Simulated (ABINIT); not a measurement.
# The band structure of Ca₃BiN

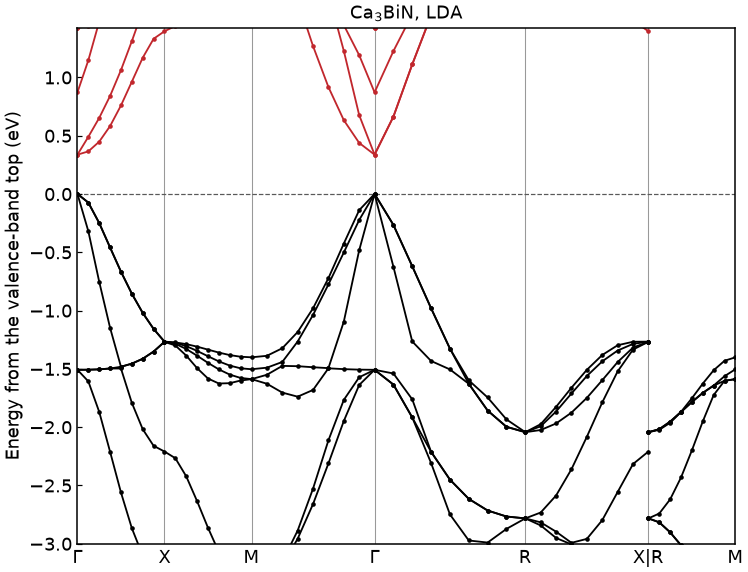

Ca₃BiN (space group Pm3̄m, No. 221), a = 4.888 Å. The plot shows bands computed with LDA in ABINIT (a plane-wave cutoff of 980 eV). Dots are the computed points. Zero is the top of the valence band.

Both band edges lie at Γ on this path. The smallest gap on the path, 0.34 eV, is a vertical one to within 0.01 eV. Spin–orbit coupling is left out; with Bi in the crystal it would split and shift some of these bands, gaps included.

Measured cost of this study's runs, whether or not they are used above (ABINIT, LDA, Ca3BiN, 5 atoms, cutoff 36 Ha), all on 4 MPI ranks of Arm Neoverse V1, shared host:

| run | k-mesh | wall time |
| --- | --- | --- |
| SCF | 4×4×4 | 39 s |
| bands | – | 1.7 min |

Each time is that of one step. Some steps read the files of earlier runs, which need not all be listed here.
